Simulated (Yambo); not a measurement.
# BN (P6_3mc) in Yambo: a series of runs, part 2 of 3

Yambo 5.3.0.

**3. Optical spectrum, PBEsol**

Contents of optics0.in:

```
optics
chi
Chimod= "IP"
% BndsRnXd
 1 | 33 |
%
% LongDrXd
 1 | 1 | 1 |
%
% QpntsRXd
 1 | 1 |
%
% EnRngeXd
 0 | 30 | eV
%
% DmRngeXd
 0.1 | 0.1 | eV
%
ETStpsXd= 300
```

Contents of scf.in:

```
&CONTROL
  calculation = 'scf'
  prefix = 'pwscf'
  outdir = './tmp'
  pseudo_dir = './pseudo'
/
&SYSTEM
  ibrav = 0
  nat = 4
  ntyp = 2
  ecutwfc = 84
  nbnd = 14
  occupations = 'smearing'
  smearing = 'fd'
  degauss = 0.00367493
  force_symmorphic = .true.
/
&ELECTRONS
  conv_thr = 8d-10
  electron_maxstep = 120
  mixing_beta = 0.5
/
ATOMIC_SPECIES
N     14.0070 N.upf
B     10.8100 B.upf
CELL_PARAMETERS angstrom
   2.5539396017    0.0000000000    0.0000000000
  -1.2769698009    2.2117765748    0.0000000000
   0.0000000000    0.0000000000    4.2268550000
ATOMIC_POSITIONS angstrom
N     -0.0000000002    1.4745177166    0.5295234870
N      1.2769698010    0.7372588582    2.6429509870
B     -0.0000000002    1.4745177166    2.1122608880
B      1.2769698010    0.7372588582    4.2256883880
K_POINTS automatic
15 15 8 0 0 0
```

Contents of nscf.in:

```
&CONTROL
  calculation = 'nscf'
  prefix = 'pwscf'
  outdir = './tmp'
  pseudo_dir = './pseudo'
/
&SYSTEM
  ibrav = 0
  nat = 4
  ntyp = 2
  ecutwfc = 84
  nbnd = 33
  occupations = 'fixed'
  force_symmorphic = .true.
/
&ELECTRONS
  conv_thr = 1d-08
  diago_full_acc = .true.
  diago_thr_init = 1d-06
/
ATOMIC_SPECIES
N     14.0070 N.upf
B     10.8100 B.upf
CELL_PARAMETERS angstrom
   2.5539396017    0.0000000000    0.0000000000
  -1.2769698009    2.2117765748    0.0000000000
   0.0000000000    0.0000000000    4.2268550000
ATOMIC_POSITIONS angstrom
N     -0.0000000002    1.4745177166    0.5295234870
N      1.2769698010    0.7372588582    2.6429509870
B     -0.0000000002    1.4745177166    2.1122608880
B      1.2769698010    0.7372588582    4.2256883880
K_POINTS automatic
15 15 8 0 0 0
```

Potentials or basis: PseudoDojo 0.4.1 SR PBEsol standard.

On the command line:

```
$ OMP_NUM_THREADS=1 pw.x -in scf.in > scf.out
$ OMP_NUM_THREADS=1 pw.x -in nscf.in > nscf.out
$ cd tmp/pwscf.save; p2y; mv SAVE ../..; cd ../..
$ OMP_NUM_THREADS=1 yambo
$ OMP_NUM_THREADS=1 yambo -F optics0.in -J optics0 -C optics0_out
```

Yambo's report:

```text
[... sections 02.01 to 02.04 as in the set-up run ...]

  [02.05] Energies & Occupations
  ==============================

  [X] === General ===
  [X] Electronic Temperature                        :  0.000000  0.000000 [eV K]
  [X] Bosonic    Temperature                        :  0.000000  0.000000 [eV K]
  [X] Finite Temperature mode                       : no
  [X] El. density                                   :  0.67012E+24 [cm-3]
  [X] Fermi Level                                   :  11.11636 [eV]

  [X] === Gaps and Widths ===
  [X] Conduction Band Min                           :  5.035916 [eV]
  [X] Valence Band Max                              :  0.000000 [eV]
  [X] Filled Bands                                  :   8
  [X] Empty Bands                                   :    9   33
  [X] Direct Gap                                    :  8.190101 [eV]
  [X] Direct Gap localized at k                     :  11
  [X] Indirect Gap                                  :  5.035916 [eV]
  [X] Indirect Gap between kpts                     :    1  131
  [X] Last valence band width                       :  5.410741 [eV]
  [X] 1st conduction band width                     :  4.427843 [eV]

 [03] Transferred momenta grid and indexing
 ==========================================

 IBZ Q-points                                      :  192
 BZ  Q-points                                      :  1800

 K/Q-points units:
 rlu = crystal or reduced units; cc = cartesian coordinates; iku = interal k-units

 Q [  1]        [rlu]:  0.000000  0.000000  0.000000
 Q [  2]        [rlu]:  0.000000  0.000000  0.125000
 Q [  3]        [rlu]:  0.000000  0.000000  0.250000
 Q [  4]        [rlu]:  0.000000  0.000000  0.375000
 Q [  5]        [rlu]:  0.000000  0.000000 -0.500000
 Q [  6]        [rlu]:  0.10734E-18  0.66667E-01   0.0000
[... 42 lines left out ...]
 Q [ 49]        [rlu]:  0.066667  0.133333  0.375000
 Q [ 50]        [rlu]:  0.066667  0.133333 -0.500000

 Remaining 142 points informations can be written running with -fatlog

 [04] Dipoles
 ============

  [04.01] Setup: observables and procedures
  =========================================

  [WF-Oscillators/G space/Transverse up loader] Normalization (few states)  min/max  :  0.20198E-16   1.0000

  [WR./optics0//ndb.dipoles]------------------------------------------------------
   Brillouin Zone Q/K grids (IBZ/BZ)                :   192  1800   192  1800
   RL vectors                                       :  2779 [WF]
   Fragmentation                                    : yes
   Electronic Temperature                           :  0.000000 [K]
   Bosonic    Temperature                           :  0.000000 [K]
   DIP band range                                   :    1   33
   DIP band range limits                            :   8   9
   DIP e/h energy range                             : -1.000000 -1.000000 [eV]
   RL vectors in the sum                            :  2779
   [r,Vnl] included                                 : yes
   Bands ordered                                    : yes
   Direct v evaluation                              : no
   Approach used                                    : G-space v
   Dipoles computed                                 : R V P [G-space]
   Wavefunctions                                    : Perdew, Burke & Ernzerhof SOL(X)+Perdew, Burke & Ernzerhof SOL(C)

  [WARNING] [r,Vnl^pseudo] included in position and velocity dipoles.

  [WARNING] In case H contains other non local terms, these are neglected

 [05] Optics
 ===========

 [X-CG] R(p) Tot o/o(of R):    19821   360000      100
```

o-optics0.eel_q1_ip:

```text
# Electron Energy Loss @ Q(1):  0.577350269     0.577350269     0.577350269    [q->0 direction]
#
# [ X ] Hartree size                              :  1
# [GEN] GF Energies                               : Perdew, Burke & Ernzerhof SOL(X)+Perdew, Burke & Ernzerhof SOL(C)
# [GEN] Green`s Function                          : T-ordered
#
# [GEN] Gauge                                     : Length
# [GEN] [r,Vnl] included                          : yes
#
#    E[1] [eV]          Im(eel)            Re(eel)
#
        0.000000           0.001330          -0.211743
        0.100334           0.001330          -0.211732
        0.200669           0.001330          -0.211698
        0.301003           0.001331          -0.211642
        0.401338           0.001332          -0.211563
        0.501672           0.001334          -0.211462
[... 292 lines left out ...]
        29.89967           2.230739          -0.243613
        30.00000           2.112165          -0.401449
#
```

Wall time 1.8 min (1 thread of Intel Xeon Platinum 8488C (Sapphire Rapids), shared host); peak memory 0.3 GiB.

What came out:

```
Band gap on the k mesh, mean-field start       : 5.04 eV, indirect (least direct gap 8.19 eV)
Absorption peak                                : 11.04 eV
Electronic dielectric constant along the field : 4.72
```

Dielectric function (along the field direction of the input):
| energy (eV) | real part | imaginary part |
| --- | --- | --- |
| 0.30 | 4.72 | 0.03 |
| 1.30 | 4.77 | 0.03 |
| 2.31 | 4.86 | 0.03 |
| 3.31 | 5.02 | 0.04 |
| 4.41 | 5.30 | 0.05 |
| 5.42 | 5.68 | 0.06 |
| 6.42 | 6.26 | 0.09 |
| 7.53 | 7.39 | 0.16 |
| 8.53 | 9.80 | 0.90 |
| 9.53 | 12.62 | 5.50 |
| 10.64 | 8.21 | 13.40 |
| 11.64 | 1.44 | 9.68 |
| 12.64 | 0.16 | 8.14 |
| 13.75 | -1.64 | 8.12 |
| 14.75 | -3.33 | 5.28 |
| 15.75 | -2.52 | 3.95 |
| 16.86 | -2.25 | 2.91 |
| 17.86 | -1.68 | 1.91 |
| 18.86 | -1.47 | 1.59 |
| 19.97 | -1.03 | 1.48 |

Energy-loss function:
| energy (eV) | loss |
| --- | --- |
| 0.0 | 0.001 |
| 1.3 | 0.001 |
| 2.6 | 0.001 |
| 3.9 | 0.002 |
| 5.2 | 0.002 |
| 6.5 | 0.002 |
| 7.8 | 0.003 |
| 9.1 | 0.019 |
| 10.4 | 0.049 |
| 11.7 | 0.090 |
| 13.0 | 0.126 |
| 14.3 | 0.123 |
| 15.7 | 0.179 |
| 17.0 | 0.209 |
| 18.3 | 0.335 |
| 19.6 | 0.428 |
| 20.9 | 0.608 |
| 22.2 | 0.649 |
| 23.5 | 0.915 |
| 24.8 | 0.976 |
| 26.1 | 1.362 |
| 27.4 | 1.473 |
| 28.7 | 1.818 |
| 30.0 | 2.112 |

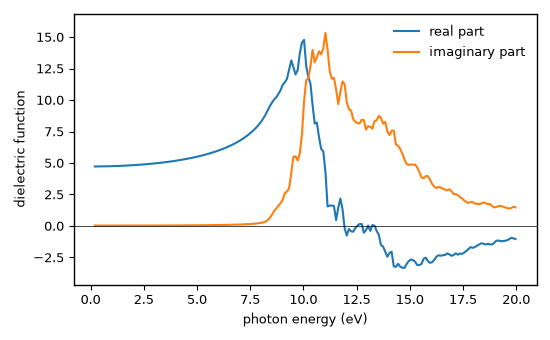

The dielectric function.

Caveat: independent-particle spectra lack excitons; an odd mesh through Γ misses points on the zone boundary, where band edges often lie.

**4. Optical spectrum, PBEsol**

Contents of optics1.in:

```
optics
chi
Chimod= "HARTREE"
% BndsRnXd
 1 | 33 |
%
NGsBlkXd= 3 Ry
% LongDrXd
 1 | 1 | 1 |
%
% QpntsRXd
 1 | 1 |
%
% EnRngeXd
 0 | 20 | eV
%
% DmRngeXd
 0.1 | 0.1 | eV
%
ETStpsXd= 200
```

scf.in is that of step 3.

nscf.in is that of step 3.

Potentials or basis: PseudoDojo 0.4.1 SR PBEsol standard.

On the command line:

```
$ OMP_NUM_THREADS=1 pw.x -in scf.in > scf.out
$ OMP_NUM_THREADS=1 pw.x -in nscf.in > nscf.out
$ cd tmp/pwscf.save; p2y; mv SAVE ../..; cd ../..
$ OMP_NUM_THREADS=1 yambo
$ OMP_NUM_THREADS=1 yambo -F optics1.in -J optics1 -C optics1_out
```

Yambo's report:

```text
[... sections 02.01 to 02.04 as in the set-up run ...]

  [02.05] Energies & Occupations
  ==============================

  [X] === General ===
  [X] Electronic Temperature                        :  0.000000  0.000000 [eV K]
  [X] Bosonic    Temperature                        :  0.000000  0.000000 [eV K]
  [X] Finite Temperature mode                       : no
  [X] El. density                                   :  0.67012E+24 [cm-3]
  [X] Fermi Level                                   :  11.11636 [eV]

  [X] === Gaps and Widths ===
  [X] Conduction Band Min                           :  5.035916 [eV]
  [X] Valence Band Max                              :  0.000000 [eV]
  [X] Filled Bands                                  :   8
  [X] Empty Bands                                   :    9   33
  [X] Direct Gap                                    :  8.190101 [eV]
  [X] Direct Gap localized at k                     :  11
  [X] Indirect Gap                                  :  5.035916 [eV]
  [X] Indirect Gap between kpts                     :    1  131
  [X] Last valence band width                       :  5.410741 [eV]
  [X] 1st conduction band width                     :  4.427843 [eV]

 [03] Transferred momenta grid and indexing
 ==========================================

 IBZ Q-points                                      :  192
 BZ  Q-points                                      :  1800

 K/Q-points units:
 rlu = crystal or reduced units; cc = cartesian coordinates; iku = interal k-units

 Q [  1]        [rlu]:  0.000000  0.000000  0.000000
 Q [  2]        [rlu]:  0.000000  0.000000  0.125000
 Q [  3]        [rlu]:  0.000000  0.000000  0.250000
 Q [  4]        [rlu]:  0.000000  0.000000  0.375000
 Q [  5]        [rlu]:  0.000000  0.000000 -0.500000
 Q [  6]        [rlu]:  0.10734E-18  0.66667E-01   0.0000
[... 42 lines left out ...]
 Q [ 49]        [rlu]:  0.066667  0.133333  0.375000
 Q [ 50]        [rlu]:  0.066667  0.133333 -0.500000

 Remaining 142 points informations can be written running with -fatlog

 [04] Dipoles
 ============

  [04.01] Setup: observables and procedures
  =========================================

  [WF-Oscillators/G space/Transverse up loader] Normalization (few states)  min/max  :  0.20198E-16   1.0000

  [WR./optics1//ndb.dipoles]------------------------------------------------------
   Brillouin Zone Q/K grids (IBZ/BZ)                :   192  1800   192  1800
   RL vectors                                       :  2779 [WF]
   Fragmentation                                    : yes
   Electronic Temperature                           :  0.000000 [K]
   Bosonic    Temperature                           :  0.000000 [K]
   DIP band range                                   :    1   33
   DIP band range limits                            :   8   9
   DIP e/h energy range                             : -1.000000 -1.000000 [eV]
   RL vectors in the sum                            :  2779
   [r,Vnl] included                                 : yes
   Bands ordered                                    : yes
   Direct v evaluation                              : no
   Approach used                                    : G-space v
   Dipoles computed                                 : R V P [G-space]
   Wavefunctions                                    : Perdew, Burke & Ernzerhof SOL(X)+Perdew, Burke & Ernzerhof SOL(C)

  [WARNING] [r,Vnl^pseudo] included in position and velocity dipoles.

  [WARNING] In case H contains other non local terms, these are neglected

 [05] Optics
 ===========

 [X-CG] R(p) Tot o/o(of R):    19821   360000      100
```

Run time: 2.1 min. Hardware: 1 thread of Intel Xeon Platinum 8488C (Sapphire Rapids), shared host; peak memory 0.83 GiB.

What came out:

```yaml
Band_gap_on_the_k_mesh_mean-field_start: 5.04 eV, indirect (least direct gap 8.19 eV)
Absorption_peak: 11.06 eV
Electronic_dielectric_constant_along_the_field: 4.53
Electronic_dielectric_constant_along_the_field_independent_particles: 4.72
```

Dielectric function (along the field direction of the input):
```csv
energy (eV),real part,imaginary part
0.30,4.54,0.03
0.80,4.55,0.03
1.31,4.57,0.03
1.81,4.61,0.03
2.31,4.66,0.03
2.81,4.73,0.03
3.32,4.81,0.04
3.82,4.91,0.04
4.32,5.04,0.04
4.82,5.19,0.05
5.33,5.38,0.05
5.83,5.61,0.06
6.33,5.90,0.08
6.83,6.27,0.10
7.34,6.76,0.13
7.84,7.48,0.19
8.34,8.68,0.46
8.84,9.84,1.54
9.35,11.63,2.87
9.85,12.45,5.09
10.35,10.67,11.34
10.85,6.56,12.27
11.36,2.28,10.91
11.86,1.58,10.93
12.36,-0.01,7.94
12.86,-0.29,7.91
13.37,0.38,7.71
13.87,-1.62,7.87
14.37,-2.55,6.35
14.87,-2.55,5.01
15.38,-2.72,4.61
15.88,-2.52,3.97
16.38,-2.02,3.15
16.88,-2.00,2.96
17.39,-1.97,2.44
17.89,-1.55,2.02
18.39,-1.25,1.85
18.89,-1.33,1.63
19.40,-1.09,1.55
20.00,-0.89,1.50
```

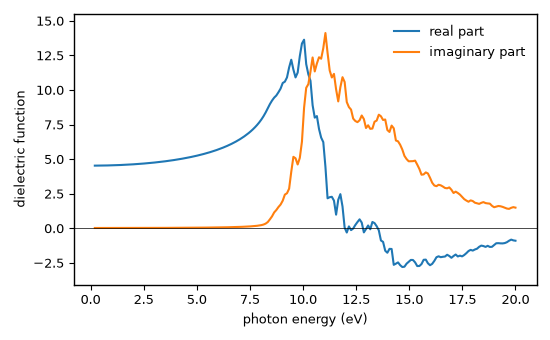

The dielectric function.

Caveat: these spectra lack excitons; an odd mesh through Γ misses points on the zone boundary, where band edges often lie. Expect the measured gap to be larger: semilocal functionals such as PBEsol lack the derivative discontinuity.

[end of part 2 of 3]
